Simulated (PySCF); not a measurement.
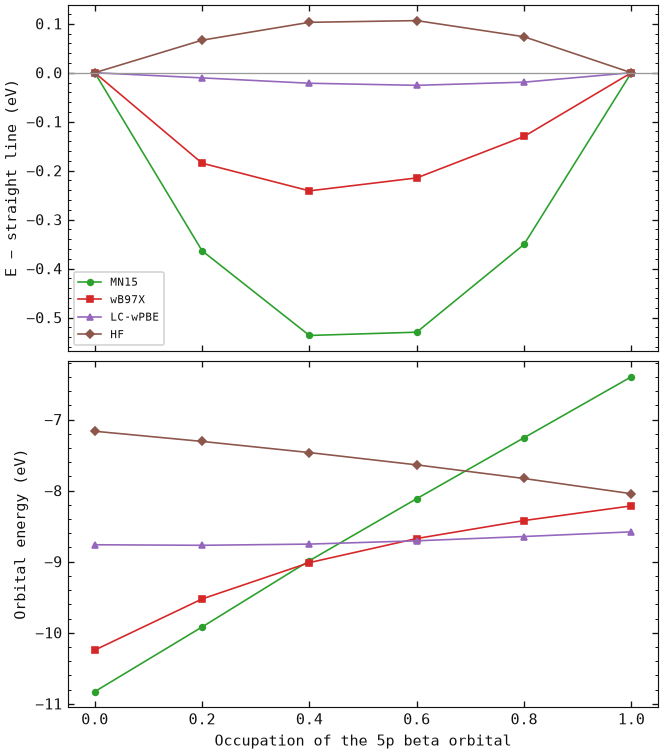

One 5p beta orbital of neutral tellurium ([Kr] 4d¹⁰ 5s² 5p⁴) is emptied in steps. The plot gives the energy less the straight line between the integer ends; the lower panel gives the orbital energy. PySCF, jorge-DZP-DKH, spin-free X2C-1e, unrestricted single determinants, no spin-orbit coupling.

Question: Describe the curvature of each method.

Answer: MN15: convex (delocalisation error), largest departure −0.54 eV, removal energy 8.581 eV, orbital energy from −6.40 eV when full to −10.8 eV when empty; wB97X: convex (delocalisation error), largest departure −0.24 eV, removal energy 8.966 eV, orbital energy from −8.22 eV when full to −10.2 eV when empty; LC-wPBE: convex (delocalisation error), largest departure −0.026 eV, removal energy 8.711 eV, orbital energy from −8.58 eV when full to −8.76 eV when empty; HF: concave (localisation error), largest departure 0.11 eV, removal energy 7.568 eV, orbital energy from −8.04 eV when full to −7.17 eV when empty. The measured removal energy is 9.010 eV. The exact energy is a straight line between whole electron numbers.

Time and hardware: 4 timed runs behind this needed 0.31 to 11 s of wall time each, on one thread of Arm Neoverse V2. The hosts were shared with other jobs.
